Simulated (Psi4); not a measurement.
# A workflow on C2H3ClO (acetyl chloride), part 2 of 2

Psi4 1.11. The steps go on from the part before.

**3. Vibrational wavenumbers at BP86/3-21G (density fitting) (run 2)**

The input, calc.inp:

```
memory 1600 mb

molecule {
  0 1
  C
  C 1 R2
  O 2 R3 1 A3
  Cl 2 R4 3 A4 1 D4
  H 1 R5 2 A5 3 D5
  H 1 R6 5 A6 2 D6
  H 1 R7 5 A7 6 D7

  R2 = 1.500796
  R3 = 1.205737
  A3 = 133.65855
  R4 = 1.988664
  A4 = 119.94235
  D4 = -179.91521
  R5 = 1.102274
  A5 = 110.04856
  D5 = 0.45355
  R6 = 1.103489
  A6 = 110.56396
  D6 = 120.41757
  R7 = 1.103284
  A7 = 110.63879
  D7 = 119.02005
}

set {
  basis                      3-21G
  reference                  rks
  t                          400.0
  rotational_symmetry_number 1
}

e_tot, wfn = frequency('bp86', return_wfn=True)
print_variables()
```

Started as:

```
psi4 calc.inp calc.out -n 1
```

calc.out, cut to the lines that bear on the results:

```text
[...]
  Running in c1 symmetry.
[...]
  Nuclear repulsion =  142.800169368304608
[...]
  Multiplicity = 1
[...]
  Nalpha       = 20
  Nbeta        = 20
[...]
    Number of basis functions: 46
[...]
   @DF-RKS iter   1:  -610.25900554069290   -3.01717e-01   1.34805e-02 DIIS/ADIIS
[...]
   @DF-RKS iter  12:  -610.42820540572222    1.13687e-13   2.38028e-09 DIIS
[...]
  @DF-RKS Final Energy:  -610.42820540572222
   => Energetics <=
    Nuclear Repulsion Energy =            142.8001478538602669
    One-Electron Energy =               -1122.9267640839325395
    Two-Electron Energy =                 418.3018879901833884
    DFT Exchange-Correlation Energy =     -48.6034771658334108
    Empirical Dispersion Energy =           0.0000000000000000
    VV10 Nonlocal Energy =                  0.0000000000000000
    Total Energy =                       -610.4282054057222240
[...]
  -Total Gradient:
     Atom            X                  Y                   Z
    ------   -----------------  -----------------  -----------------
       1        0.000469685868     0.000072750468    -0.000159934032
       2        0.000179386213    -0.000008811909    -0.000024249010
       3        0.000010510101    -0.000080615729     0.000084349702
       4       -0.000015803289     0.000062872231     0.000035611097
       5       -0.000070585802    -0.000035586250    -0.000004607363
       6       -0.000294003859    -0.000164759369     0.000294022946
       7       -0.000279737004     0.000148626972    -0.000261535683
[...]
  ==> Harmonic Vibrational Analysis <==
[...]
  Freq [cm^-1]                 158.7652            319.9075            367.6816
[...]
  IR activ [km/mol]             1.1481              2.0789             26.4343
[...]
  Freq [cm^-1]                 495.9601            529.6811            906.6759
[...]
  IR activ [km/mol]             0.3159             120.6998            82.1389
[...]
  Freq [cm^-1]                1053.3248           1082.0302           1392.7300
[...]
  IR activ [km/mol]             9.1094             102.7128            46.0644
[...]
  Freq [cm^-1]                1470.7732           1476.4720           1837.0648
[...]
  IR activ [km/mol]            15.4750             18.4334             209.6767
[...]
  Freq [cm^-1]                2997.1537           3071.8101           3087.6446
[...]
  IR activ [km/mol]             1.8660              0.7662              5.1488
[...]
```

Standard output:

```text
Warning: used thermodynamics relations inappropriate for low-frequency modes: ['158.7652' '319.9075' '367.6816' '495.9601' '529.6811']
```

It took 3.3 min on 1 thread of Intel Xeon Platinum 8259CL at 2.50GHz (Skylake/Cascade Lake), shared host; peak memory 0.4 GiB.

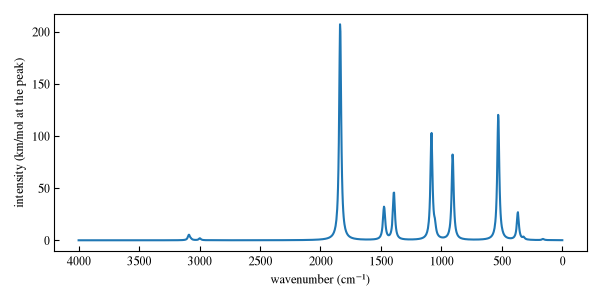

Harmonic infrared spectrum, unscaled, lines broadened by 10 cm⁻¹.

**4. The energy at MP2-F12/cc-pVDZ-F12 (density fitting, density fitting for correlation) (run 3)**

The input, c2h3clo.py:

```python
import psi4

psi4.set_memory(1600000000)
psi4.set_num_threads(1)
psi4.core.set_output_file('output.dat', False)

molecule = psi4.geometry("""
0 1
C      0.185376     0.694650     0.140021
C      0.169689    -0.802201     0.032415
O      0.831148    -1.679428     0.529151
Cl    -1.303464    -1.259459    -1.222782
H      0.990062     1.016114     0.821306
H     -0.795952     1.037797     0.510066
H      0.331075     1.126173    -0.864865
symmetry c1
""")

psi4.set_options({
    'basis': 'cc-pVDZ-F12',
    'freeze_core': 'true',
})

e_tot, wfn = psi4.energy("mp2-f12", return_wfn=True)
print(f'mp2-f12 energy: {e_tot:.10f} Eh')
```

Started as:

```
python c2h3clo.py
```

output.dat, cut to the lines that bear on the results:

```text
[...]
  Running in c1 symmetry.
[...]
  Nuclear repulsion =  142.800174103011045
[...]
  Multiplicity = 1
[...]
  Nalpha       = 20
  Nbeta        = 20
[...]
    Number of basis functions: 156
[...]
   @DF-RHF iter   1:  -611.77827810123404   -8.47434e-01   3.39226e-03 ADIIS/DIIS
[...]
   @DF-RHF iter  13:  -611.90730779393380   -1.27329e-11   5.72411e-09 DIIS
[...]
    Orbital Energies [Eh]
    ---------------------
    Doubly Occupied:
       1A   -104.829399     2A    -20.626255     3A    -11.445896
       4A    -11.291778     5A    -10.553115     6A     -8.019889
       7A     -8.017778     8A     -8.017680     9A     -1.454890
      10A     -1.101476    11A     -1.035513    12A     -0.787699
      13A     -0.680513    14A     -0.673303    15A     -0.647606
      16A     -0.589068    17A     -0.559508    18A     -0.453229
      19A     -0.452769    20A     -0.447429
[...]
  @DF-RHF Final Energy:  -611.90730779393380
   => Energetics <=
    Nuclear Repulsion Energy =            142.8001741030110452
    One-Electron Energy =               -1126.0453779725155528
    Two-Electron Energy =                 371.3378960755707112
    Total Energy =                       -611.9073077939337963
[...]
 Multipole Moments:
 ------------------------------------------------------------------------------------
     Multipole            Electronic (a.u.)      Nuclear  (a.u.)        Total (a.u.)
 ------------------------------------------------------------------------------------
 L = 1.  Multiply by 2.5417464519 to convert [e a0] to [Debye]
 Dipole X            :         -2.1151348            2.3600946            0.2449599
 Dipole Y            :         -4.3922599            5.8084828            1.4162229
 Dipole Z            :         -2.0405707            2.3336530            0.2930823
 Magnitude           :                                                    1.4668299
[...]
```

The script printed:

```text
mp2-f12 energy: -612.7737672438 Eh
```

Run time: 2.7 min. Hardware: 1 thread of Intel Xeon Platinum 8259CL at 2.50GHz (Skylake/Cascade Lake), shared host; peak memory 5.9 GiB.

**5. Summary of results**

This closing draws on all 2 parts.

| quantity | value |
| --- | --- |
| run 1, BP86/3-21G: total energy at the end | -610.42821 Eh |
| run 1, BP86/3-21G: dipole moment | 3.59 D |
| run 1, BP86/3-21G: HOMO energy | -7.10 eV |
| run 1, BP86/3-21G: LUMO energy | -2.54 eV |
| run 1, BP86/3-21G: HOMO–LUMO gap | 4.56 eV |
| run 2, BP86/3-21G: lowest harmonic wavenumber | 159 cm⁻¹ |
| run 2, BP86/3-21G: highest harmonic wavenumber | 3088 cm⁻¹ |
| run 2, BP86/3-21G: zero-point energy | 121.1 kJ/mol |
| run 2, BP86/3-21G: ideal-gas entropy at 400 K (symmetry number 1 as used) | 76.2 cal/(mol K) |
| run 3, MP2-F12/cc-pVDZ-F12: total energy | -612.77377 Eh |
| run 3, MP2-F12/cc-pVDZ-F12: HOMO energy (Hartree–Fock orbitals) | -12.18 eV |
| run 3, MP2-F12/cc-pVDZ-F12: LUMO energy (Hartree–Fock orbitals) | 1.17 eV |
| run 3, MP2-F12/cc-pVDZ-F12: HOMO–LUMO gap (Hartree–Fock orbitals) | 13.34 eV |
| run 3, MP2-F12/cc-pVDZ-F12: correlation energy (8 core orbitals frozen) | -856.3 mEh |

The optimisation (run 1, BP86/3-21G) took 10 steps and changed the energy by -1.118 eV. All 15 modes (run 2, BP86/3-21G) are real, so the shape is a minimum at this level. At BP86/3-21G: The measured dipole moment is 2.72 D (NIST CCCBDB); the computed value is 0.87 D (32 %) too high.
